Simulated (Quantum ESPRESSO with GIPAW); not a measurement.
# LiCNS: ¹⁵N shift tensor and powder pattern

LiCNS, orthorhombic, space group Pnma (No. 62). The magnetic shielding tensors come from a GIPAW calculation (PBEsol, Quantum ESPRESSO), after the atoms had been relaxed in the given cell. The plot shows what the N site would give in a powder that doesn't spin, from the shielding tensor alone; couplings to other nuclei are left out, and 5.9 ppm of broadening is added. No reference line is used, so all values count from the isotropic shift.

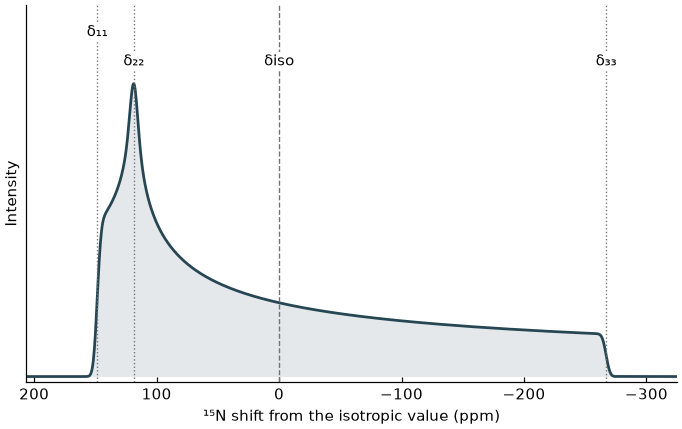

Each N atom has one C at 1.19 Å. The pattern begins at δ₁₁ = 148.5 ppm, peaks at δ₂₂ = 118.6 ppm and ends at δ₃₃ = −267.1 ppm: the shifts with the field along each of the tensor's own axes. The span is 415.6 ppm. Fast spinning at the magic angle would gather all this into one line at zero, the mean of the three. The most shielded direction (δ₃₃) points along the short bond to C. The run says nothing on whether this crystal structure is the stable one.

Wall times in the study that this comes from, which may hold more runs than are used here (PBEsol, LiCSN, 16 atoms, k-mesh 2×5×4, cutoff 55 Ry), all on 4 MPI ranks of Arm Neoverse N1, shared host:

| program | run | wall time |
| --- | --- | --- |
| Quantum ESPRESSO's pw.x | SCF | 2.2 min |
| Quantum ESPRESSO's gipaw.x | NMR shieldings | 16 min |

Each time is that of one step. Some steps read the files of earlier runs, which need not all be listed here.

[This study's Quantum ESPRESSO runs used a patched development version (8.0dev).]
